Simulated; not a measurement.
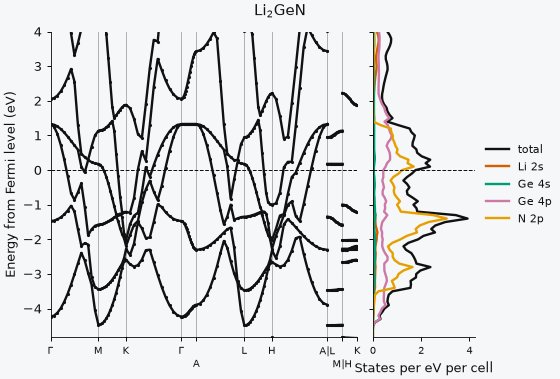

Band structure and density of states. Energies are counted from the Fermi level. The partial curves are projected on Löwdin-orthogonalised atomic shells.

Q: Which Bravais lattice do the labels of the path belong to?

A: A hexagonal (primitive) lattice: the path Γ–M–K–Γ–A–L–H–A|L–M|H–K runs through the special points of its Brillouin zone.

The material is Li2GeN, space group P-6m2, 4 atoms in the cell.

Method: DFT PBE, scalar-relativistic, plane waves, PAW, no spin polarisation, 18×18×6 k mesh, 420 eV cutoff.

Q: Metal, semiconductor or insulator?

A: A metal: 3 bands cross the Fermi level along this path.

Q: On which lines of the path do bands cross the Fermi level?

A: Bands cross the Fermi level on Γ–M, M–K, K–Γ, A–L, L–H and H–A, and not on Γ–A, L–M and H–K.

Q: Which levels at L lie nearest to the Fermi level?

A: At L the nearest levels lie 1.34 eV below and 0.18 eV above the Fermi level.

Q: What is the density of states at the Fermi level?

A: The density of states at the Fermi level is about 1.9 per eV and cell (mean within 0.25 eV), or 0.47 per atom.

The structure is an invented one, so it need not be a known or stable phase. The electron count is odd and the run has no spin polarisation, so a magnetic state may lie lower.

The PBE single point behind this (4 atoms in its input) took 1.7 min (wall time) on one thread of Intel Xeon at 2.5 GHz (Skylake/Cascade Lake), with a peak memory of 0.5 GiB. Launch command: `dft run input.yaml --threads 1 --pin off --max-ram 2560MiB --backend cpu --events-out ev --progress --plain --runs-dir out`. The host was shared, and the program was a development build.
